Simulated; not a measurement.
**Sc2AlB2Ir5: densities and their changes**

Space group P4/mbm; the calculation finds a residual pressure of about −5 GPa at this fixed cell. The cell comes from a database of computed structures, not from a measurement.

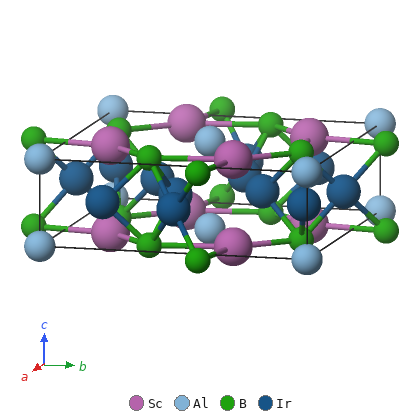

The conventional cell.

Input

```
crystal:
  lattice:
    - [9.449623, 0.0, 0.0]
    - [0.0, 9.449623, 0.0]
    - [0.0, 0.0, 3.025991]
  atoms:
    - { symbol: Sc, position: [0.67563, 0.17563, 0.0] }
    - { symbol: Sc, position: [0.32437, 0.82437, 0.0] }
    - { symbol: Sc, position: [0.17563, 0.32437, 0.0] }
    - { symbol: Sc, position: [0.82437, 0.67563, 0.0] }
    - { symbol: Al, position: [0.0, 0.0, 0.0] }
    - { symbol: Al, position: [0.5, 0.5, 0.0] }
    - { symbol: B, position: [0.124958, 0.624958, 0.0] }
    - { symbol: B, position: [0.875042, 0.375042, 0.0] }
    - { symbol: B, position: [0.624958, 0.875042, 0.0] }
    - { symbol: B, position: [0.375042, 0.124958, 0.0] }
    - { symbol: Ir, position: [0.215461, 0.070394, 0.5] }
    - { symbol: Ir, position: [0.784539, 0.929606, 0.5] }
    - { symbol: Ir, position: [0.070394, 0.784539, 0.5] }
    - { symbol: Ir, position: [0.715461, 0.429606, 0.5] }
    - { symbol: Ir, position: [0.929606, 0.215461, 0.5] }
    - { symbol: Ir, position: [0.284539, 0.570394, 0.5] }
    - { symbol: Ir, position: [0.570394, 0.715461, 0.5] }
    - { symbol: Ir, position: [0.429606, 0.284539, 0.5] }
    - { symbol: Ir, position: [0.5, 0.0, 0.5] }
    - { symbol: Ir, position: [0.0, 0.5, 0.5] }
basis:
  ecutwfc: 500
  fft_grid_basis: typed
kpoints:
  mp_grid: { grid: [4, 4, 12] }
hamiltonian:
  xc: r2scan
  pseudopotentials: { kind: paw }
scf:
  occupations: { method: gaussian, width: 0.05 }
output:
  forces: true
  stress: true
  eigenvalues: true
  bader: true
  write_density: true
  volumetric_format: npy
  elf: true
```

Run with:

```sh
dft run input.yaml --threads 4 --pin off --max-ram 8192MiB --backend cpu --events-out ev --progress --plain --runs-dir out
```

The picture shows the conventional cell (a = 9.45 Å, b = 9.45 Å, c = 3.03 Å, α = 90.00°, β = 90.00°, γ = 90.00°).

Method: DFT r2SCAN, scalar-relativistic, plane waves, PAW.

Core electrons are frozen (PAW), so the maps are meaningful between the atoms, not at the nuclei.

### 1. Bonding charge

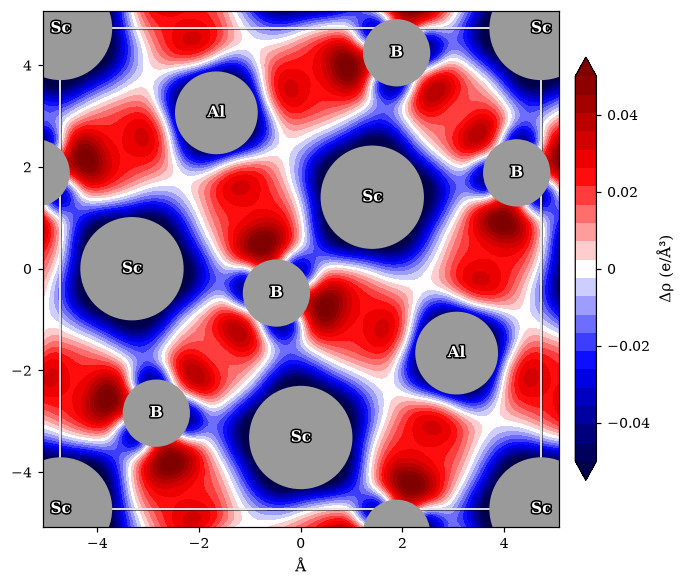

Deformation density (self-consistent density less superposed neutral spherical atoms): a map on the (001) plane of the conventional cell, with grey discs over the atomic cores. Cores are masked to 1.0 Å (Sc), 0.8 Å (Al), 0.7 Å (B) and 0.9 Å (Ir).

Question: Describe the bonding charge.

Answer: B–Ir (2.20 Å): Δρ is +0.07 e/Å³ at the midpoint (close to a masked core, so read it with care) (this contact isn't in the plane drawn).
- Al–Ir (2.62 Å): Δρ is +0.03 e/Å³ at the midpoint (this contact isn't in the plane drawn).
- B–Sc (2.66 Å): Δρ is −0.03 e/Å³ at the midpoint, so little or no bond charge builds up halfway.
- Ir–Ir (2.77 Å): Δρ is +0.02 e/Å³ at the midpoint (this contact isn't in the plane drawn).
- Over the whole cell, outside the masked cores, the largest gain lies at the edge of the masked core of Ir, and the largest loss lies there too, in other directions.
- In all about 0.21 e an atom is rearranged against the free atoms.
- Bader charges: Sc +1.68, Al +2.16, B +0.07 and Ir −1.23 to −0.74 e. Among metals such charges hang on how the charge between the atoms is shared out.

### 2. States by energy

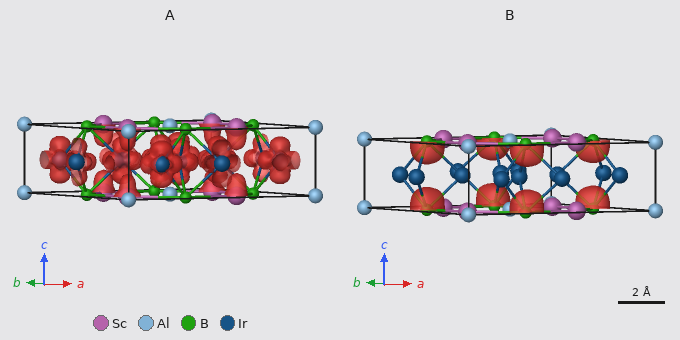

Sc2AlB2Ir5: densities of the states in two energy windows, as isosurfaces (each at a level of its own) in the conventional cell.

Question: The windows, about the Fermi level, are −12.4 to −8.2 eV and 0.0 to +1.2 eV. Which panel shows which?

Answer: Panel A: 0.0 to +1.2 eV, the empty states just over the Fermi level, mainly Ir 5d (60 %) and Sc 3d (25 %).
Panel B: −12.4 to −8.2 eV, the lower third of the occupied valence band, mainly B 2s (30 %), Ir 5d (25 %) and Ir 6s (20 %).
The characters are Löwdin shares on a minimal set of atomic orbitals.

### 3. Change of volume

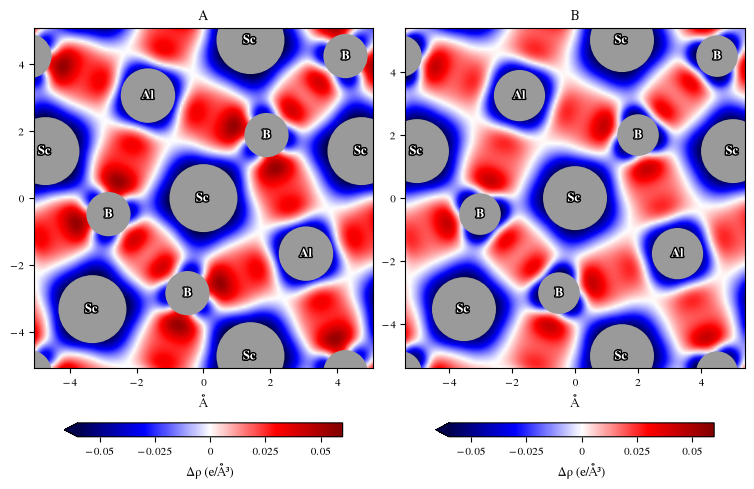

Sc2AlB2Ir5: deformation density on the (001) plane of the conventional cell at two volumes, with the same fractional coordinates and one colour scale. Grey discs cover the cores.

Question: Which panel is the larger cell, by how much, and what changes?

Answer: B is the larger cell: B has 120 % of the volume of A.
From A to B, B–Sc goes from 2.66 to 2.83 Å, and Δρ at its midpoint from −0.03 to −0.02 e/Å³.
The pressure is −5 GPa in A and −33 GPa in B.
The rearranged charge is 0.21 e an atom in A and 0.22 e in B.
The scaled cell isn't relaxed: forces reach 1.2 eV/Å.

### 4. Putting it together

The two pressures give a mean stiffness −ΔP/Δln V of about 155 GPa over this range, with the atoms held at their fractional positions.

Run times: 3.8 min (base cell), 2.1 min (state densities) and 4 min (scaled cell), on 4 threads of Arm Neoverse N1, with other jobs on the host.
